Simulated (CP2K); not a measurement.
**Sc: 6 runs along one coordinate**

System: Sc (2 atoms in the cell).
Method: Kohn-Sham DFT of a periodic cell, PBE, GTH-PBE with UZH-TZVP basis, no spin polarisation (CP2K 2026.2).

The 6 runs differ only in the geometry, by an even scaling of the cell at fixed fractional positions. The structure derives from an entry of the Crystallography Open Database.

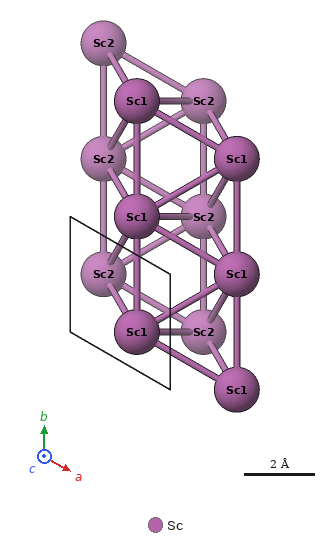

Figure 1. The structure of run 4 (ball-and-stick view of the cell of the calculation, repeated 2 × 3 × 1, along the c axis; atoms are numbered from 1 in the order of the input).

### Input of run 4
```
&GLOBAL
  PROJECT sc_eos
  RUN_TYPE ENERGY_FORCE
  PRINT_LEVEL LOW
&END GLOBAL
&FORCE_EVAL
  METHOD QS
  STRESS_TENSOR ANALYTICAL
  &DFT
    BASIS_SET_FILE_NAME BASIS_MOLOPT_UZH
    POTENTIAL_FILE_NAME POTENTIAL_UZH
    WFN_RESTART_FILE_NAME previous-RESTART.kp
    &MGRID
      CUTOFF 450
      REL_CUTOFF 60
      NGRIDS 4
    &END MGRID
    &QS
      METHOD GPW
      EPS_DEFAULT 1.0E-10
    &END QS
    &KPOINTS
      SCHEME MONKHORST-PACK 9 9 5
      GAMMA_CENTERED T
      SYMMETRY T
      SYMMETRY_BACKEND SPGLIB
    &END KPOINTS
    &SCF
      SCF_GUESS RESTART
      EPS_SCF 1.0E-6
      MAX_SCF 100
      ADDED_MOS 16
      CHOLESKY OFF
      EPS_EIGVAL 1.0E-7
      &DIAGONALIZATION ON
        ALGORITHM STANDARD
      &END DIAGONALIZATION
      &MIXING ON
        METHOD BROYDEN_MIXING
        ALPHA 0.4
        BETA 1.5
        NBUFFER 8
      &END MIXING
      &SMEAR ON
        METHOD FERMI_DIRAC
        ELECTRONIC_TEMPERATURE [K] 580.226
      &END SMEAR
    &END SCF
    &XC
      &XC_FUNCTIONAL PBE
      &END XC_FUNCTIONAL
    &END XC
    &PRINT
      &KPOINTS ON
      &END KPOINTS
      &MULLIKEN ON
      &END MULLIKEN
      &MO ON
        ENERGIES T
        OCCUPATION_NUMBERS T
        &EACH
          QS_SCF 0
        &END EACH
        ADD_LAST NUMERIC
      &END MO
    &END PRINT
  &END DFT
  &SUBSYS
    &CELL
      A 3.3309145459 0.0000000000 0.0000000000
      B -1.6654572730 2.8846566146 0.0000000000
      C 0.0000000000 0.0000000000 5.3082235343
      PERIODIC XYZ
    &END CELL
    &COORD
      SCALED
      Sc  0.6666666667 0.3333333333 0.7500000000
      Sc  0.3333333333 0.6666666667 0.2500000000
    &END COORD
    &KIND Sc
      BASIS_SET TZVP-MOLOPT-PBE-GTH-q11
      POTENTIAL GTH-PBE-q11
    &END KIND
    &PRINT
      &ATOMIC_COORDINATES ON
      &END ATOMIC_COORDINATES
      &CELL ON
      &END CELL
      &SYMMETRY ON
      &END SYMMETRY
    &END PRINT
  &END SUBSYS
  &PRINT
    &FORCES ON
    &END FORCES
    &STRESS_TENSOR ON
    &END STRESS_TENSOR
  &END PRINT
&END FORCE_EVAL
```

Command:
```bash
OMP_NUM_THREADS=1 cp2k.psmp -i sc_eos.inp -o sc_eos.out
```

Run 3 differs from it as follows:
```diff
-      A 3.3309145459 0.0000000000 0.0000000000
-      B -1.6654572730 2.8846566146 0.0000000000
-      C 0.0000000000 0.0000000000 5.3082235343
+      A 3.2867912771 0.0000000000 0.0000000000
+      B -1.6433956386 2.8464447429 0.0000000000
+      C 0.0000000000 0.0000000000 5.2379076584
```

### Results, with one run withheld

```csv
run,volume per atom (Å³),"free energy per atom, from the lowest run given (meV)",pressure (GPa)
1,23.502,6.67,2.79
2,24.002,0.00,1.50
3,24.502,?,?
4,25.502,1.85,−1.75
5,26.002,8.75,−2.66
6,26.502,18.37,−3.49
```

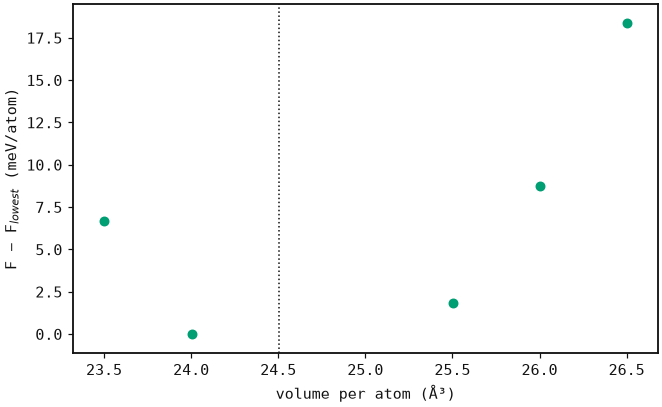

Figure 2. Free energy per atom of the runs given; the dotted line marks run 3.

Fit the runs given and predict run 3.

A cubic polynomial in V^(−2/3) (the Birch–Murnaghan form), fitted to the 5 runs given, misses them by under 0.01 meV per atom. With x = V^(−2/3) − 0.11678 Å⁻², it reads F = −1.8115 − 1762.5 x + 6.8132e+05 x² − 1.869e+06 x³ (meV per atom). At run 3 it gives −2.81 meV per atom, and the run itself gives −2.82. The slope of the fit gives a pressure −dF/dV of 0.32 GPa there, and the run prints 0.32 GPa. The fit has its minimum at 24.645 Å³ per atom, where V d²F/dV² gives 54.3 GPa. Cell shape and fractional positions are held, so this is the stiffness under even scaling; the relaxed bulk modulus wasn't computed.

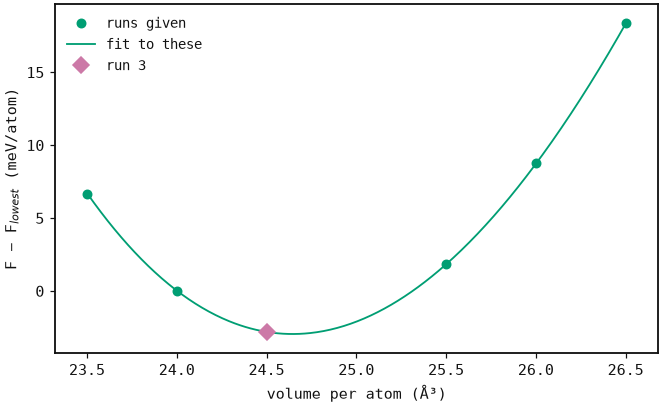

Figure 3. The fit and the withheld run.

### Some lines of the output (run 3)
```
[...]
 CELL| Volume [angstrom^3]:                                            49.004134
 CELL_REF| Volume [angstrom^3]:                                        49.004134
                        Smear method:                                FERMI_DIRAC
  Step     Update method      Time    Convergence         Total energy    Change
  Fermi energy:                                                 0.28072019762486
  Total energy:                                               -93.28318896866431
  Total energy (extrapolated to T->0):                        -93.28253619187853
 MO| E(Fermi):            0.280720 a.u.          7.638785 eV
```

Timing: 6 timed runs behind this (PBE single point; inputs of 2 atoms) needed 53 to 60 s of wall time each (median 57 s), on one thread of Arm Neoverse V1. The hosts were shared with other jobs, which can slow a run.
